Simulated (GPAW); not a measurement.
# Monolayer T-SnSe2: surface electronic structure, part 2 of 2

Aim: the bands that angle-resolved photoemission would see on monolayer T-SnSe2, and the vacuum level. Spin–orbit coupling is left out of the bands unless a step names it.

GPAW 26.7.0; DFT, PBEsol, PAW datasets of GPAW, plane waves, scalar-relativistic.

So far, gap on the k-mesh (eV): step 2 (relaxing the atoms) 0.774.

## 3. Bands by layer

The main run: bands along the zone's path, the DOS and the planar potential.

run.py reads:

```python
import json
import numpy as np
from ase import Atoms
from ase.parallel import paropen
from gpaw import GPAW, PW, FermiDirac, Mixer, MixerDif, setup_paths

setup_paths.insert(0, '.')
atoms = Atoms(['Se', 'Sn', 'Se'],
              cell=[[3.811, 0.0, 0.0], [-1.9055, 3.300423, 0.0], [0.0, 0.0, 18.055728]],
              scaled_positions=[[0.333333, 0.666667, 0.587624], [0.0, -0.0, 0.5], [0.666667, 0.333333, 0.412376]],
              pbc=(True, True, True))
params = dict(mode=PW(420),
              xc='PBEsol',
              kpts={'size': (12, 12, 1), 'gamma': True},
              occupations=FermiDirac(0.02),
              nbands=-8,
              maxiter=200,
              txt='gs.txt',
              mixer=Mixer(0.05, 8, 80))
atoms.calc = calc = GPAW(**params)
atoms.get_potential_energy()
ef = calc.get_fermi_level()
nk, ns = len(calc.get_ibz_k_points()), calc.get_number_of_spins()
out = dict(free=atoms.get_potential_energy(force_consistent=True), ef=ef, nel=calc.get_number_of_electrons(), cell=atoms.cell[:], frac=atoms.get_scaled_positions(wrap=False),
           eig=[[calc.get_eigenvalues(k, s) for k in range(nk)] for s in range(ns)], forces=atoms.get_forces(apply_constraint=False))
out['v'] = calc.get_electrostatic_potential().mean(axis=(0, 1))
out['site_potential'] = calc.get_atomic_electrostatic_potentials()
dos = calc.dos(shift_fermi_level=False)
e = ef + np.arange(-30, 12, 0.05)
out['e'], out['dos'] = e - ef, dos.raw_dos(e, width=0.12)
kpts = [[0.333333, 0.333333, 0.0], [0.316667, 0.316667, 0.0], [0.3, 0.3, 0.0], [0.283333, 0.283333, 0.0], ..., [0.35, 0.3, 0.0]]  # list cut here
bands = calc.fixed_density(kpts=kpts, symmetry='off', txt='bands.txt', convergence={'bands': -2})
out['band_e'] = [[bands.get_eigenvalues(k, s) for k in range(len(kpts))] for s in range(ns)]
bands.write('bands.gpw', mode='all')
with paropen('out.json', 'w') as f:
    json.dump(out, f, default=lambda a: a.tolist())
```

On the command line:

```console
> gpaw-setup -f PBEsol Se > setup.log
> gpaw-setup -f PBEsol Sn > setup.log
> OMP_NUM_THREADS=1 mpirun -n 4 gpaw python run.py > run.log
```

Numbers of over 12 decimals in the logs are rounded to 6 here.

The program printed:

```text
__  _  _
 | _ |_)|_||  |
 |__||  | ||/\| - 26.7.0

units:  Angstrom and eV
cores:  4
OpenMP: True

Versions:

Paths:

Git-hashes:

OMP_NUM_THREADS: 1

Environment variables:
  GPAW_CPUPY:          False
  GPAW_DEBUG:          False
  GPAW_MPI_BACKEND:    cgpaw
  GPAW_MPI_OPTIONS:    None
  GPAW_NO_C_EXTENSION: False
  GPAW_NO_GPU_MPI:     False
  GPAW_TRACE:          False
  GPAW_USE_GPUS:       False

Input parameters:
  mode=PW(ecut=420.0),
  kpts=MonkhorstPack(size=(12, 12, 1), gamma=True),
  maxiter=200,
  mixer=Pulay(name='pulay', nmaxold=8, beta=0.05, weight=80, sigma=0.015, g_ss=None),
  nbands=-8,
  occupations=Occupations(name='fermi-dirac', width=0.02, fixmagmom=False),
  xc=XC(name='PBEsol')

Diagonalizing LCAO Hamiltonian
Converting LCAO to pw mode

         Se

       Sn
             Se

Atoms  # Å, Bohr magnetons
|   | symbol |         x |        y |         z |    initial magnetic moments |
|---|--------|-----------|----------|-----------|-----------------------------|
| 0 |     Se | -0.000002 | 2.200283 | 10.609979 | ( 0.0000,  0.0000,  0.0000) |
| 1 |     Sn |  0.000000 | 0.000000 |  9.027864 | ( 0.0000,  0.0000,  0.0000) |
| 2 |     Se |  1.905502 | 1.100140 |  7.445749 | ( 0.0000,  0.0000,  0.0000) |

Unit cell  # Å
| periodic |         x |        y |         z |   lengths |     angles |
|----------|-----------|----------|-----------|-----------|------------|
|      yes |  3.811000 | 0.000000 |  0.000000 |  3.811000 |  90.000000 |
|      yes | -1.905500 | 3.300423 |  0.000000 |  3.811000 |  90.000000 |
|      yes |  0.000000 | 0.000000 | 18.055728 | 18.055728 | 119.999999 |

Number of symmetries: 2
Symmetry operations  # r_c * U_cc + t_c -> r_c
|   | kind |            matrix            |
|---|------|------------------------------|
| 0 |  E   |  1, 0, 0,  0, 1, 0,  0, 0, 1 |
| 1 |  i   | -1, 0, 0,  0,-1, 0,  0, 0,-1 |

BZ-sampling:
  Number of BZ points: 144
  Number of IBZ points: 74

  Monkhorst-Pack size: [12, 12, 1]
  Monkhorst-Pack shift: [0.041667, 0.041667, 0.0]

K-points  # in reciprocal-cell coordinates
|     |                                coordinates |     weight |
|-----|--------------------------------------------|------------|
|   0 | ( -0.00000000,  -0.00000000,   0.00000000) | 0.00694444 |
|   1 | ( -0.00000000,   0.08333333,   0.00000000) | 0.01388889 |
|   2 | ( -0.00000000,   0.16666667,   0.00000000) | 0.01388889 |
|   3 | ( -0.00000000,   0.25000000,   0.00000000) | 0.01388889 |
|   4 | ( -0.00000000,   0.33333333,   0.00000000) | 0.01388889 |
|   5 | ( -0.00000000,   0.41666667,   0.00000000) | 0.01388889 |
|   6 | ( -0.00000000,   0.50000000,   0.00000000) | 0.00694444 |
|   7 | (  0.08333333,  -0.41666667,   0.00000000) | 0.01388889 |
|   8 | (  0.08333333,  -0.33333333,   0.00000000) | 0.01388889 |
|   9 | (  0.08333333,  -0.25000000,   0.00000000) | 0.01388889 |
| ... |                                            |            |
|  73 | (  0.50000000,   0.50000000,   0.00000000) | 0.00694444 |

Plane wave coefficients: 4479
Cutoff: 420.0 eV

Spin-components: 1 (collinear spins)
Bands:           21
Projectors:      16
Spin-degeneracy: 2
Datatype:        complex128

  Storage: CPU
  Wave functions: 110_122_656 bytes (27_530_664 per core)
  Projectors: 120_610_528 bytes (30_152_632 per core)

Parallelization:
  kpt:    4
  domain: 1
  band:   1

Density:
  Valence electrons: 26.0
  Components: 1
  Grid points: [20 20 90]
  Charge: 0.0  # |e|

Potential:
  Grid points: [20 20 90]

species:
  Se:
    name:    Selenium
    Z:       34.0
    valence: 6
    core:    28
    charge:  0.0  # [|e|]
    compensation charges:
      type: gauss
      rc: 0.27  # [Å]
      lmax: 2
    cutoffs:
      filter: 1.77  # [Å]
      core: 2.67  # [Å]
    projectors
    | kind |    occ | energy [eV] | rcut [Å] |
    |------|--------|-------------|----------|
    |   4s |  2.000 |     -17.281 |    0.847 |
    |   4p |  4.000 |      -6.511 |    1.005 |
    |    s |        |       9.930 |    0.847 |
    |    p |        |      20.700 |    1.005 |
    |    d |        |       0.000 |    0.847 |

    Using partial waves for Se as LCAO basis

  Sn:
    name:    Tin
    Z:       50.0
    valence: 14
    core:    36
    charge:  0.0  # [|e|]
    compensation charges:
      type: gauss
      rc: 0.38  # [Å]
      lmax: 2
    cutoffs:
      filter: 2.23  # [Å]
      core: 2.35  # [Å]
    projectors
    | kind |    occ | energy [eV] | rcut [Å] |
    |------|--------|-------------|----------|
    |   5s |  2.000 |     -10.584 |    1.201 |
    |   5p |  2.000 |      -3.711 |    1.270 |
    |   4d | 10.000 |     -25.798 |    1.185 |
    |    s |        |      16.628 |    1.201 |
    |    p |        |      23.501 |    1.270 |
    |    d |        |       1.413 |    1.185 |

    Using partial waves for Sn as LCAO basis

Reference energy: -300052.566556  # eV

eigensolver:
  PPCG
  Converge bands: occupied
  niter=2

density mixing:
  Pulay-Mixer
  Linear mixing parameters: 0.05
  Old densities: 8
  Fourier metric: weight=80, sigma=0.015

occupation numbers:
  Fermi-Dirac:
    width: 0.0200  # eV

poisson solver:
  ecut: 3360.0  # eV

xc functional:
  name: PBEsol with 2 nearest neighbor stencil

Initialization done in: 1.406 s

convergence criteria:
- Maximum [total energy] change in last 3 cyles: 0.0005 eV / valence electron
- Maximum integral of absolute [dens]ity change: 0.0001 electrons / valence electron
- Maximum integral of absolute [eigenst]ate change: 4e-08 eV^2 / valence electron
maximum number of iterations: 200

SCF iterations
|iter     |     time |      energy | eigst |  dens |
|---------|----------|-------------|-------|-------|
|iter:   1|       0s |  -13.270837 | +0.04 |       |
|iter:   2|       2s |  -13.224819 | -1.99 | -1.24 |
|iter:   3|       5s |  -13.055537 | -2.08 | -1.28 |
|iter:   4|       8s |  -13.046061 | -2.95 | -1.53 |
|iter:   5|      10s |  -13.035855 | -3.01 | -1.66 |
|iter:   6|      13s |  -13.034129c| -3.68 | -2.02 |
|iter:   7|      16s |  -13.033253c| -4.25 | -2.60 |
|iter:   8|      19s |  -13.033281c| -5.30 | -3.16 |
|iter:   9|      21s |  -13.033273c| -6.02 | -3.23 |
|iter:  10|      24s |  -13.033274c| -6.54 | -3.80 |
|iter:  11|      27s |  -13.033275c| -6.62 | -3.82 |
|iter:  12|      30s |  -13.033275c| -7.66c| -4.58c|

Converged in 12 steps
SCF loop duration: 32.921 s (2.743 s/step)
Energy contributions relative to reference atoms: (reference = -300052.566556)

Energy contributions:
  Kinetic:          21.717413
  Coulomb:         -20.234188
  Zero:             -0.123608
  External:          0.000000
  Xc:              -14.392893
  Entropy:          -0.000000
  Spinorbit:         0.000000
  ----------------------------
  Free energy:     -13.033275
  Extrapolated:    -13.033275

dipole moment: (-6.367149, -11.028227, 0.000145)  # |e|*Ang

Fermi level: -1.897
Eigenvalues  # (at kpt = [-0.000, -0.000, 0.000])
| band index |      eig [eV] | occ [0-2] |
|------------|---------------|-----------|
|          0 |       -23.351 |     2.000 |
|        ... |               |           |
|          5 |       -15.915 |     2.000 |
|          6 |       -14.531 |     2.000 |
|          7 |        -7.942 |     2.000 |
|          8 |        -3.453 |     2.000 |
|          9 |        -2.782 |     2.000 |
|         10 |        -2.782 |     2.000 |
|         11 |        -2.371 |     2.000 |
|         12 |        -2.371 |     2.000 |
|         13 |        -0.668 |     0.000 |
|         14 |         0.728 |     0.000 |
|         15 |         2.305 |     0.000 |
|         16 |         2.305 |     0.000 |
|         17 |         3.271 |     0.000 |
|         18 |         3.502 |     0.000 |
|         19 |         4.316 |     0.000 |
|         20 |         5.648 |     0.000 |

Gap: 0.777 eV
Transition (v -> c):
  (s=0, k=22, n=12, [0.17, -0.17, 0.00]) -> (s=0, k=67, n=13, [0.50, -0.00, 0.00])
Direct/indirect transitions are different
Direct gap: 1.114 eV
Transition at: (s=0, k=73, n=12, [0.50, 0.50, 0.00])

Forces  # eV/Ang
|        x |        y |        z |
|----------|----------|----------|
|  0.00000 | -0.00000 | -0.00244 |  # Se   0
|  0.00000 |  0.00000 |  0.00000 |  # Sn   1
| -0.00000 |  0.00000 |  0.00244 |  # Se   2

Force computation time: 0.199  # s
```

Elapsed: 63 s, on 4 MPI ranks of Arm Neoverse V1, shared host; 4.2 min of CPU time.

This step gave:

- free energy: -13.03 eV
- Fermi energy: -1.897 eV
- gap on the k-mesh: 0.7769 eV
- ionisation potential, upper face: 6.028 eV
- upper vacuum level less the lowest empty level (Kohn–Sham affinity): 5.252 eV
- ionisation potential, lower face: 6.028 eV

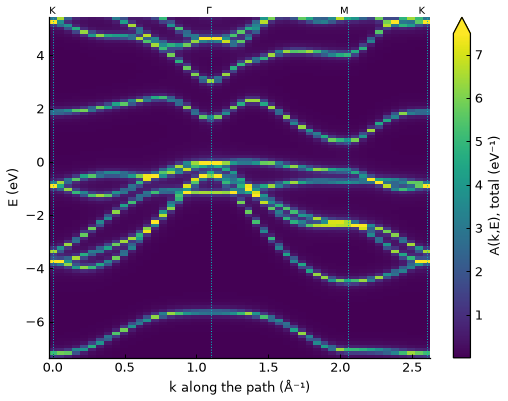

A(k,E), total over k along the path and E. Zero: valence-band maximum.

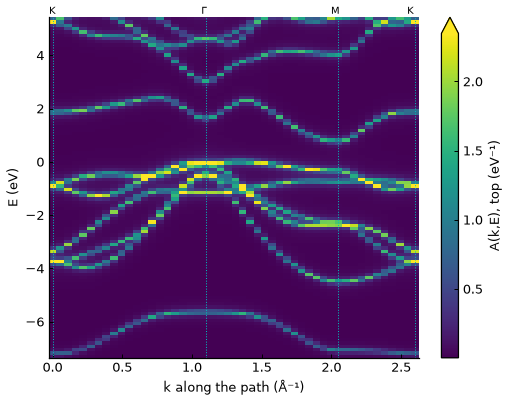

A(k,E), top over k along the path and E. Zero: valence-band maximum.

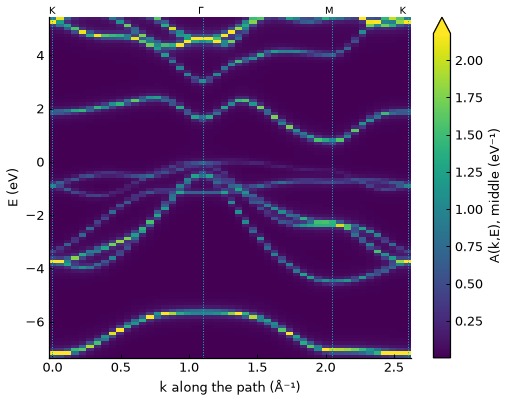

A(k,E), middle over k along the path and E. Zero: valence-band maximum.

Peaks of A(k,E) at the labelled points: for each region the eleven nearest the zero at most, each over 6 % of that point's highest, and the highest may be left out; weight and spread sum the levels within three half widths or 0.3 eV, so near peaks share levels. Peaks of the spectral function, the first 40 of 65 rows:

```csv
point,weight on,E (eV),A (1/eV),weight near the peak,rms spread of levels (eV)
K,total,-7.19,6.364,1,0
K,total,-3.73,12.82,2,0
K,total,-3.35,6.567,1,0
K,total,-0.87,12.64,2,0
K,total,1.87,6.375,1,0
K,total,5.29,12.29,2,0
K,top,-7.19,0.761,0.12,0
K,top,-3.73,3.287,0.511,0
K,top,-3.35,2.138,0.328,0
K,top,-0.87,4.331,0.685,0
K,top,1.87,2.085,0.327,0
K,top,5.29,3.128,0.509,0
K,middle,-7.19,2.757,0.433,0
K,middle,-3.73,3.226,0.507,0
K,middle,-3.35,0.421,0.058,0
K,middle,-0.87,1.35,0.213,0
K,middle,1.87,1.548,0.243,0
K,middle,5.29,3.982,0.648,0
Γ,total,-5.63,6.294,1,0
Γ,total,-1.15,6.43,1,0
Γ,total,-0.47,12.82,2,0
Γ,total,-0.07,12.79,2,0
Γ,total,1.63,6.221,1,0
Γ,total,3.03,6.337,1,0
Γ,total,4.61,12.75,2,0
Γ,top,-5.63,1.594,0.253,0
Γ,top,-1.15,2.019,0.314,0
Γ,top,-0.47,4.007,0.624,0
Γ,top,-0.07,4.552,0.713,0
Γ,top,1.63,1.367,0.219,0
Γ,top,3.03,1.428,0.225,0
Γ,top,4.61,2.086,0.327,0
Γ,middle,-5.63,2.226,0.354,0
Γ,middle,-1.15,0.683,0.106,0
Γ,middle,-0.47,1.632,0.256,0
Γ,middle,-0.07,0.872,0.134,0
Γ,middle,1.63,1.432,0.231,0
Γ,middle,3.03,1.056,0.166,0
Γ,middle,4.61,5.281,0.831,0
M,total,-7.07,6.37,1,0
```

From the valence-band maximum. The planar mean, electrostatic potential by z:

| z (Å) | planar mean, electrostatic potential (eV) |
| --- | --- |
| 0 | 6.03 |
| 1 | 6.03 |
| 2 | 6.03 |
| 3 | 6.03 |
| 4 | 6.03 |
| 5 | 6.00 |
| 6 | 5.47 |
| 7 | -4.01 |
| 8 | -4.76 |
| 9 | -14.2 |
| 10 | -4.23 |
| 11 | -5.46 |
| 12 | 5.36 |
| 13 | 6.00 |
| 14 | 6.03 |
| 15 | 6.03 |
| 16 | 6.03 |
| 17 | 6.03 |

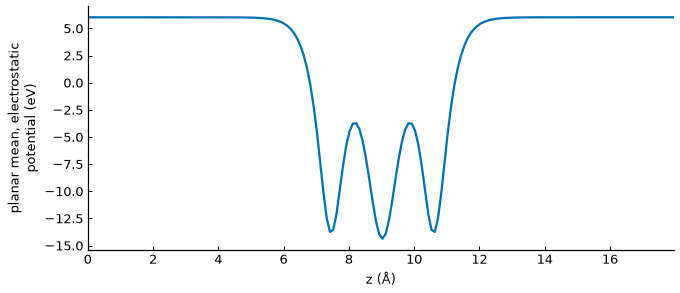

Planar mean, electrostatic potential against z.

The DOS has structure finer than the step of the table below, so its rows give means over 2 eV, whole bins alone (the curve runs from -22.4 to 6.26 eV). Peaks (eV: height): -21.0: 41.1, -11.6: 5.45, -0.7: 5.66, 5.4: 5.85.

Table of DOS by E, zero at the valence-band maximum; means over each step:

```
E (eV)  DOS (states/eV/cell)
   -20                  2.26
   -18                     0
   -16                     0
   -14                 0.239
   -12                  1.76
   -10                     0
    -8                 0.223
    -6                 0.777
    -4                  1.13
    -2                  2.07
     0                  1.87
     2                 0.938
     4                  1.09
```

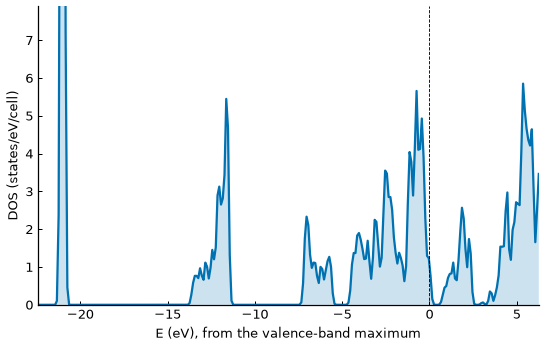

DOS against E. The peaks of deep states run off the scale.

Electrostatic potential energy averaged over the atom's compensation charge by atom:

```csv
atom,electrostatic potential energy averaged over the atom's compensation charge (eV)
Se1,-183
Sn2,-106
Se3,-183
```

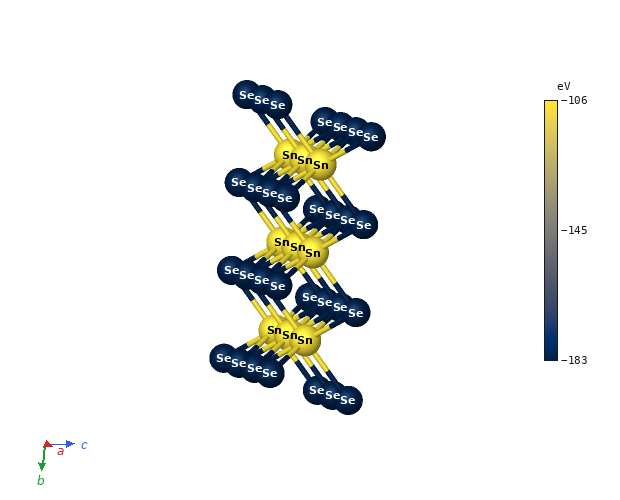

Atoms coloured by electrostatic potential energy averaged over the atom's compensation charge. 2×2×1 cells are drawn. Some periodic images of atoms are drawn too.

States with weight above 0.08 nearest the zero at K of the zone, within the window kept, -7.2 to 5.4 eV (levels that the program groups as degenerate share a row):

```csv
E (eV),"weight, total","weight, top","weight, middle"
-7.20,1.00,0.12,0.43
-3.74,2.00,0.51,0.51
-3.36,1.00,0.33,0.06
-0.87,2.00,0.69,0.21
1.86,1.00,0.33,0.24
5.28,2.00,0.51,0.65
```

States with weight above 0.08 nearest the zero at Γ of the zone, within the window kept, -7.2 to 5.4 eV (levels that the program groups as degenerate share a row):

| E (eV) | weight, total | weight, top | weight, middle |
| --- | --- | --- | --- |
| -5.64 | 1.00 | 0.25 | 0.35 |
| -1.15 | 1.00 | 0.31 | 0.11 |
| -0.48 | 2.00 | 0.62 | 0.26 |
| -0.07 | 2.00 | 0.71 | 0.13 |
| 1.63 | 1.00 | 0.22 | 0.23 |
| 3.03 | 1.00 | 0.23 | 0.17 |
| 4.61 | 2.00 | 0.33 | 0.83 |

States with weight above 0.08 nearest the zero at M of the zone, within the window kept, -7.2 to 5.4 eV (levels that the program groups as degenerate share a row):

| E (eV) | weight, total | weight, top | weight, middle |
| --- | --- | --- | --- |
| -7.07 | 1.00 | 0.16 | 0.39 |
| -4.50 | 1.00 | 0.28 | 0.18 |
| -2.35 | 1.00 | 0.30 | 0.21 |
| -2.28 | 1.00 | 0.25 | 0.22 |
| -0.73 | 1.00 | 0.32 | 0.13 |
| -0.34 | 1.00 | 0.39 | 0.02 |
| 0.78 | 1.00 | 0.26 | 0.27 |
| 4.04 | 1.00 | 0.26 | 0.14 |
| 5.40 | 1.00 | 0.31 | 0.20 |

The largest force component on a free atom is 0.002 eV/Å, so the atoms are at rest for these settings too.

## 4. Outcome

| Quantity | Value |
| --- | --- |
| ionisation potential | 6.03 eV |
| electron affinity (Kohn–Sham) | 5.25 eV |

The valence top of monolayer T-SnSe2 lies 6.03 eV below the vacuum and the lowest empty level 5.25 eV. The gap on the path is indirect, from a point between Γ and M to M. The in-plane lattice is the parent's, not this functional's own, and band edges are sensitive to such strain. Spin–orbit coupling is left out, which matters for the heavy atoms here. The affinity uses the Kohn–Sham gap, which is too small, so the true affinity is lower and the true ionisation potential usually higher.

[Logs are printed without paths, hosts, clocks, repeated set-up lines and the standing remarks that a program may print on its own settings, such as how far it seeks lower states.]

[Hosts, paths, dates, database ids (printed as entryN), source tags and the programs' standing remarks are cut or masked in the printed files.]

[Maps of the electrostatic potential energy from the unnamed code leave out the sawtooth potential of an applied field or a dipole correction, so their vacuum need not be flat; work functions include it.]
